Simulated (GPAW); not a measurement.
# XANES of TiH at the Ti L₃ edge

TiH, cubic, space group Fm3̄m (No. 225), a = 4.179 Å. Nearest to the absorbing atom are six H at 2.09 Å. The Ti L₃ edge was computed with LDA in GPAW, from dipole transitions into the empty bands. One of the 26 atoms of the repeated cell carries a core hole, and the excited electron sits in the lowest empty state. Each line is drawn as a Gaussian of 0.9 eV full width that widens to 3.5 eV at 25 eV.

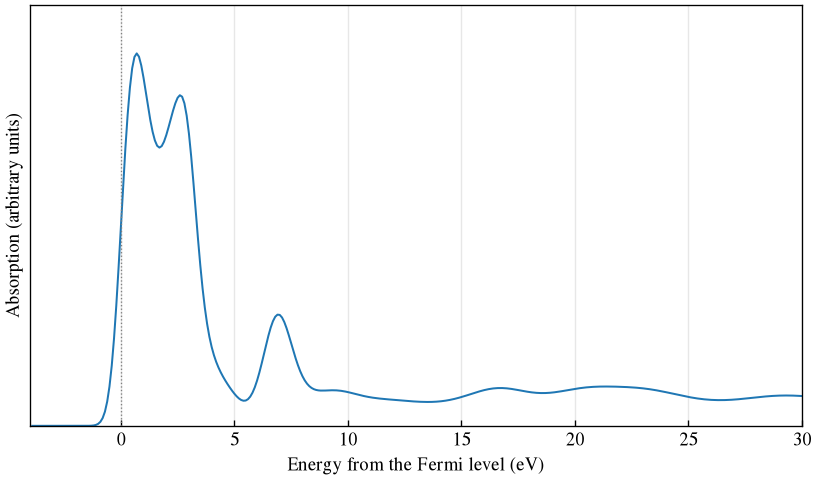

**Where does the second highest maximum lie, and how high is it beside the highest?** At 2.6 eV, with 89 % of the height.

**At what energy does the absorption peak in the range shown?** 0.7 eV above the Fermi level.

**Which states does this edge probe?** An L₃ edge shows transitions from the 2p level into empty d and, weakly, s states on the absorbing atom.

Only the L₃ part is shown: the L₂ edge isn't added. The coupling between the 2p hole and the 3d electrons, which reshapes the L edges of such metals, is left out. Only 6.6 Å part a hole from its images, so a larger cell could change the shape somewhat. The structure is taken as given: this run doesn't tell whether it is the form that the compound takes at room conditions.

Run times and hardware (GPAW, LDA, TiH, cutoff 430 eV), all on 4 MPI ranks of Arm Neoverse V2, shared host:

| run | atoms | k-mesh | spectrum's k-mesh | empty bands | core hole | wall time |
| --- | --- | --- | --- | --- | --- | --- |
| SCF | 2 | 10×10×10 | – | – | – | 3.5 s |
| core-level spectrum | 26 | 5×5×5 | 6×6×6 | 209 | XCH | 10 min |
